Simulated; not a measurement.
## Run report: Ge₂H₃, single-point calculation

The run: single-point calculation of Ge₂H₃ (20 atoms in the cell). Method and program: DFT, PBE, dispersion d3bjatm, plane waves, PAW, no spin polarisation.

The structure derives from an entry of the Crystallography Open Database.

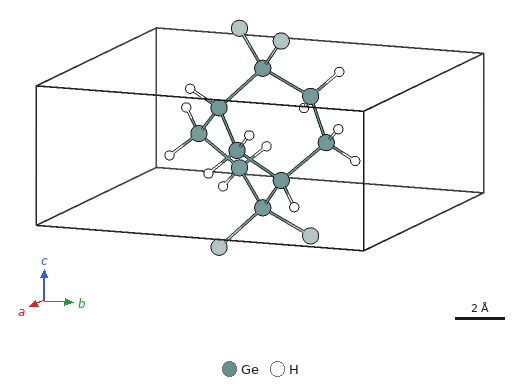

Fig. 1: The structure (ball-and-stick view of the cell of the calculation, with the vacuum cut short, seen slightly off an axis; neighbours outside the cell are drawn fainter). An atom can appear more than once, as a periodic image.

Results in brief

```tsv
quantity	value
outcome	converged
electrons treated	124
free energy	−34549.1259 eV
Fermi energy	−2.489 eV
gap on the k-point mesh	3.89 eV
largest force (length of the vector)	0.063 eV/Å
hardware	4 threads of Intel Xeon (Granite Rapids), 32 GiB of memory available, shared host
wall time	9 s (CPU time 35 s)
peak memory	2.5 GiB
```

Notes

Settings chosen away from the usual ones: scf.mixing.algorithm set to broyden; scf.mixing.beta set to 0.7; scf.mixing.ndim set to 16; hamiltonian.dispersion set to d3bjatm.

Input file
```yaml
crystal:
  lattice:
    - [15.1, 0.0, 0.0]
    - [0.0, 16.8, 0.0]
    - [0.0, 0.0, 5.8354695558]
  atoms:
    - { symbol: Ge, position: [0.6384064941, 0.5, 0.5] }
    - { symbol: Ge, position: [0.3613005859, 0.4063702797, 0.2242013699] }
    - { symbol: Ge, position: [0.3613005859, 0.5936297203, 0.7757986301] }
    - { symbol: Ge, position: [0.4513048704, 0.5, 0.0] }
    - { symbol: Ge, position: [0.5432217956, 0.4181128151, 0.7433710007] }
    - { symbol: Ge, position: [0.4524956041, 0.3323035275, 0.497150206] }
    - { symbol: Ge, position: [0.4524956041, 0.6676964725, 0.502849794] }
    - { symbol: Ge, position: [0.5432217956, 0.5818871849, 0.2566289993] }
    - { symbol: H, position: [0.698759826, 0.4462735626, 0.3520065682] }
    - { symbol: H, position: [0.698759826, 0.5537264374, 0.6479934318] }
    - { symbol: H, position: [0.2866730221, 0.4507498455, 0.3522605239] }
    - { symbol: H, position: [0.3164969179, 0.3471178652, 0.0575607619] }
    - { symbol: H, position: [0.2866730221, 0.5492501545, 0.6477394761] }
    - { symbol: H, position: [0.3164969179, 0.6528821348, 0.9424392381] }
    - { symbol: H, position: [0.6013208843, 0.3630682913, 0.8955943278] }
    - { symbol: H, position: [0.3930290225, 0.277682549, 0.6448833251] }
    - { symbol: H, position: [0.5157006541, 0.2778748543, 0.3593506015] }
    - { symbol: H, position: [0.3930290225, 0.722317451, 0.3551166749] }
    - { symbol: H, position: [0.5157006541, 0.7221251457, 0.6406493985] }
    - { symbol: H, position: [0.6013208843, 0.6369317087, 0.1044056722] }
basis:
  ecutwfc: 420
kpoints:
  mp_grid: { grid: [1, 1, 10] }
hamiltonian:
  xc: pbe
  dispersion: d3bjatm
scf:
  occupations: { method: gaussian, width: 0.05 }
  mixing: { algorithm: broyden, beta: 0.7, ndim: 16 }
output:
  forces: true
  eigenvalues: true
  stress: true
```

Command:
```bash
dft run input.yaml --threads 4 --pin off --max-ram 11264MiB --backend cpu --events-out ev --progress --plain --runs-dir out
```

Output
```
Engine: dft, x86_64-unknown-linux-gnu
Pseudopotentials: kind: paw
Pseudopotential: Ge, paw, valence charge 14, recommended cutoff 420 eV (normal), Ge.paw
Pseudopotential: H, paw, valence charge 1, recommended cutoff 420 eV (normal), H.paw
Functional definition: PBE
  parameter kappa = 0.804
  parameter beta = 0.06672455060314922
  exchange = pbe_x(kappa = kappa, mu = beta*pi^2/3)
  correlation = pbe_c(beta = beta)
Crystal: 20 atoms, lattice volume = 1480.342 Å³
Basis set: ecut = 420 eV, 28929 PW (Γ), exchange–correlation on 216×240×80 points (8 copies of the dense FFT grid, shifted against one another)
Bands: 82, of which v1, the nominal top of the filled ones, is band 62 counted from 1 (61 counted from 0)
Symmetry: 2 space group operations
Space group: P2 (ITA 3), of the structure as read, at distance tolerance 1.1e-4 Å
k-points: 6 of 10
Non-local potential: Ge, projectors of the file, l = 0: 2, l = 1: 2, l = 2: 3, l = 3: 1
Non-local potential: H, projectors of the file, l = 0: 2, l = 1: 1
PAW form: soft (Blöchl's): semilocal exchange-correlation on the pseudo side does not see the compensation charge
PAW one-centre angular grid: Ge, 590 points (default); XC on 64 Gauss nodes
PAW one-centre angular grid: H, 110 points (default); XC on 64 Gauss nodes
Initial density: superposition of atomic densities (neutral atoms: chi_scale 0, normalization atom), corrected by the library's trained network
Initial wavefunctions: pseudopotential atomic-orbital guess
Functional: x = pbe(κ = 0.804, μ = 0.2195149727645171), c = pbe(β = 0.06672455060314922)
SCF iter   1: F=—  HF=-34549.116180 eV  |F-HF|=—  |Δ(HF+E_count)|=         —  Δρ=8.16e-4  dr2=1.48e-2  ethr=1.77e-3  ⟨swp⟩=7.8  Hψ=2238  notcnv=0  defer=13
preconditioner: auto → Resta (q_TF=auto, 1.805 Å⁻¹)  ε∞=1.5  [insulator: Δε(μ)=3.887 eV  Ē_g=9.296 eV  σ=0.050 eV  W_gap=1.00  n_scr=146 (ndim 16)  ℏωp=6.4 eV  f_vac=0.756  D(μ)=0.00/eV (n_scr^D=0)  ε∞_Penn≈1.5  vacuum switching on, ρ_ref=6.3e-3 e/Å³]
SCF iter   2: F=—  HF=-34549.123661 eV  |F-HF|=—  |Δ(HF+E_count)|=   7.48e-3  Δρ=2.92e-4  dr2=2.13e-3  ethr=1.19e-5  ⟨swp⟩=3.0  Hψ=976  notcnv=0  defer=80  κ⁻¹=1.0e0(r=1)
SCF iter   3: F=—  HF=-34549.125690 eV  |F-HF|=—  |Δ(HF+E_count)|=   2.03e-3  Δρ=1.10e-4  dr2=7.01e-4  ethr=1.72e-6  ⟨swp⟩=2.0  Hψ=784  notcnv=0  defer=20  κ⁻¹=1.7e-1(r=2)
automatic band count: iteration 3 solves 72 bands in place of 82: the levels show a gap, and the empty bands left out lie too high to hold charge; the band table lists the bands solved (type scf.n_extra_bands for more)
SCF iter   4: F=—  HF=-34549.125868 eV  |F-HF|=—  |Δ(HF+E_count)|=   1.78e-4  Δρ=4.06e-5  dr2=5.84e-5  ethr=5.66e-7  ⟨swp⟩=2.0  Hψ=778  notcnv=0  defer=20  κ⁻¹=1.5e-2(r=3)
SCF iter   5: F=—  HF=-34549.125899 eV  |F-HF|=—  |Δ(HF+E_count)|=   3.16e-5  Δρ=1.14e-5  dr2=3.39e-6  ethr=4.71e-8  ⟨swp⟩=3.0  Hψ=784  notcnv=0  defer=20  κ⁻¹=1.3e-3(r=4)
SCF iter   6: F=—  HF=-34549.125902 eV  |F-HF|=—  |Δ(HF+E_count)|=   2.95e-6  Δρ=4.23e-6  dr2=6.16e-7  ethr=2.73e-9  ⟨swp⟩=2.0  Hψ=784  notcnv=0  defer=20  κ⁻¹=1.7e-4(r=5)
SCF iter   7: F=-34549.125903 eV  HF=-34549.125903 eV  |F-HF|=2.66e-7  |Δ(HF+E_count)|=   9.94e-7  Δρ=1.47e-6  dr2=7.89e-8  ethr=8.06e-11  ⟨swp⟩=11.8  Hψ=2246  notcnv=0
SCF 1 converged in 7 iterations: F = -34549.125903 eV  dr2 = 7.89e-8
  greatest PAW one-centre occupation: 0.998 electrons in one spin orbital (limit 2), on the Ge atom at site 2 (counted from 0), in its partial waves of l = 2
SCF converged after 7 iterations
Stability not checked: this state was not tested for a lower state beside it, because the mixer in use, unlike msr1, does not test its closes by its own steps (another_mixer; see scf.mixing.algorithm and scf.lower_state_search)
Free energy (F): -34549.125903 eV
Harris-Foulkes:  -34549.125903 eV  (|F-HF|=2.66e-7)
Internal energy: -34549.125903 eV  (E = F + TS)
E sigma→0 (E₀):  -34549.125903 eV
Fermi energy:    -2.489307 eV
--- Per-component energies (eV) ---
  E_band       = -2517.682639
  E_kinetic    = 1044.785862
  E_local      = -64726.607822  (includes V_loc(G=0)·N_el)
  E_nonlocal   = 3376.158892
  E_hartree    = 30482.120579
  E_xc         = -705.306382
  E_vxc        = -646.492752  (∫ρ·V_xc dr)
  E_paw        = -16175.342176  (= ΣΔE_a)
  E_vpaw       = -2529.781973  (= ΣTr[D̂ρ^β])
  E_aug_tail   = -0.012848  (compensation charges beyond the density's cutoff)
  E_ewald      = 12156.323276
  E_disp       = -1.245285  (pairwise vdW)
  E_smearing   = -0.000000  (= −TS)
  E_closure    = 0.000000  (closes the sum)
  Σ components = -34549.125903   (vs F -34549.125903, Δ=0.00e0)
--- Forces (eV/Å), atoms counted from 1 ---
  atom   1  Ge    -0.06293807     0.00000000     0.00000000
  atom   2  Ge     0.04778869     0.03148104     0.00033806
  atom   3  Ge     0.04778869    -0.03148104    -0.00033806
  atom   4  Ge     0.00360412     0.00000000     0.00000000
  atom   5  Ge    -0.02750113     0.03607479     0.00281425
  atom   6  Ge     0.00746333     0.06087100    -0.00078983
  atom   7  Ge     0.00746333    -0.06087100     0.00078983
  atom   8  Ge    -0.02750113    -0.03607479    -0.00281425
  atom   9  H     -0.01454026     0.00041817    -0.00269652
  atom  10  H     -0.01454026    -0.00041817     0.00269652
  atom  11  H      0.00955445     0.01577331     0.01238545
  atom  12  H      0.01685529     0.00463188    -0.00416565
  atom  13  H      0.00955445    -0.01577331    -0.01238545
  atom  14  H      0.01685529    -0.00463188     0.00416565
  atom  15  H     -0.00895388     0.00727706     0.00416953
  atom  16  H      0.00146426     0.01252589     0.00361120
  atom  17  H     -0.00238896     0.01583819    -0.00070490
  atom  18  H      0.00146426    -0.01252589    -0.00361120
  atom  19  H     -0.00238896    -0.01583819     0.00070490
  atom  20  H     -0.00895388    -0.00727706    -0.00416953
  max |Σ_I F_I| component: 1.50e-4 eV/Å
--- Stress (GPa, compression-positive) ---
       -0.073206       0.000000       0.000000
        0.000000      -0.092281      -0.004265
        0.000000      -0.004265      -0.151634
  P = ⅓ Tr σ = -0.1057 GPa (-1.057 kbar)
--- Band table (eV; the first three rows and the last of 6) ---
  k-point 0: bands = ["-27.2147", "-27.2137", "-27.2025", "-27.1804", "-27.1801", "-27.1618", "-27.1535", "-27.1474", "-27.1414", "-27.1215", "-27.0832", "-27.0826", "-27.0744", "-27.0686", "-27.0646", "-27.0581", "-27.0561", "-27.0390", "-27.0387", "-27.0308", "-27.0254", "-27.0113", "-27.0110", "-26.9995", "-26.9994", "-26.9797", "-26.9781", "-26.9754", "-26.9602", "-26.9581", "-26.9475", "-26.9459", "-26.9408", "-26.9355", "-26.9289", "-26.9191", "-26.9182", "-26.9013", "-26.8773", "-26.8770", "-14.1181", "-13.1445", "-12.7339", "-11.7519", "-11.7450", "-11.0552", "-10.5574", "-8.9440", "-7.1817", "-7.1101", "-6.8499", "-6.6841", "-6.6674", "-6.6460", "-6.3297", "-5.9918", "-5.7127", "-5.5016", "-5.0710", "-4.6043", "-4.5603", "-4.4329", "-0.3670", "-0.1553", "-0.0902", "0.0488", "0.1748", "0.2747", "0.3254", "0.8339", "0.8983", "1.1069"]
  k-point 1: bands = ["-27.2143", "-27.2134", "-27.2025", "-27.1836", "-27.1773", "-27.1619", "-27.1541", "-27.1467", "-27.1419", "-27.1213", "-27.0847", "-27.0822", "-27.0735", "-27.0681", "-27.0639", "-27.0579", "-27.0565", "-27.0409", "-27.0384", "-27.0312", "-27.0256", "-27.0120", "-27.0100", "-26.9985", "-26.9974", "-26.9802", "-26.9796", "-26.9740", "-26.9605", "-26.9579", "-26.9484", "-26.9456", "-26.9433", "-26.9333", "-26.9289", "-26.9196", "-26.9171", "-26.9013", "-26.8780", "-26.8769", "-14.0885", "-13.1335", "-12.7350", "-12.0531", "-11.5050", "-11.0050", "-10.5735", "-8.9876", "-7.3081", "-7.0023", "-6.9244", "-6.7122", "-6.6471", "-6.5764", "-6.3279", "-5.9545", "-5.6984", "-5.4667", "-5.0812", "-4.6114", "-4.5727", "-4.4391", "-0.3491", "-0.2067", "-0.1034", "0.0386", "0.2349", "0.3032", "0.3955", "0.8511", "1.0268", "1.1620"]
  k-point 2: bands = ["-27.2133", "-27.2124", "-27.2026", "-27.1870", "-27.1755", "-27.1625", "-27.1545", "-27.1459", "-27.1426", "-27.1207", "-27.0885", "-27.0809", "-27.0719", "-27.0666", "-27.0623", "-27.0575", "-27.0569", "-27.0441", "-27.0387", "-27.0323", "-27.0258", "-27.0143", "-27.0093", "-26.9948", "-26.9931", "-26.9825", "-26.9797", "-26.9723", "-26.9614", "-26.9571", "-26.9497", "-26.9474", "-26.9459", "-26.9331", "-26.9265", "-26.9205", "-26.9144", "-26.9015", "-26.8796", "-26.8769", "-14.0004", "-13.1040", "-12.7541", "-12.3522", "-11.3929", "-10.8380", "-10.6098", "-9.1104", "-7.4073", "-7.1407", "-6.8770", "-6.7628", "-6.6167", "-6.4678", "-6.2858", "-5.8765", "-5.6450", "-5.3926", "-5.1058", "-4.6347", "-4.5953", "-4.4582", "-0.3579", "-0.3251", "-0.0571", "0.0951", "0.2558", "0.4569", "0.5763", "1.0016", "1.1761", "1.2627"]
  k-point 5: bands = ["-27.2110", "-27.2092", "-27.1997", "-27.1964", "-27.1754", "-27.1645", "-27.1533", "-27.1435", "-27.1427", "-27.1202", "-27.0987", "-27.0744", "-27.0706", "-27.0664", "-27.0647", "-27.0540", "-27.0509", "-27.0460", "-27.0412", "-27.0333", "-27.0267", "-27.0223", "-27.0098", "-26.9926", "-26.9840", "-26.9824", "-26.9719", "-26.9692", "-26.9643", "-26.9579", "-26.9516", "-26.9503", "-26.9497", "-26.9421", "-26.9255", "-26.9140", "-26.9055", "-26.9044", "-26.8855", "-26.8768", "-13.4699", "-13.3704", "-12.9985", "-12.5909", "-11.3968", "-10.7542", "-10.1935", "-9.5914", "-7.4845", "-7.3022", "-7.0887", "-6.9350", "-6.4705", "-6.3592", "-6.0241", "-5.7461", "-5.3924", "-5.3185", "-5.1343", "-4.6520", "-4.6328", "-4.5724", "-0.5457", "-0.2978", "-0.1555", "0.2749", "0.6275", "0.6383", "1.4020", "1.4221", "1.5367", "1.6165"]
```
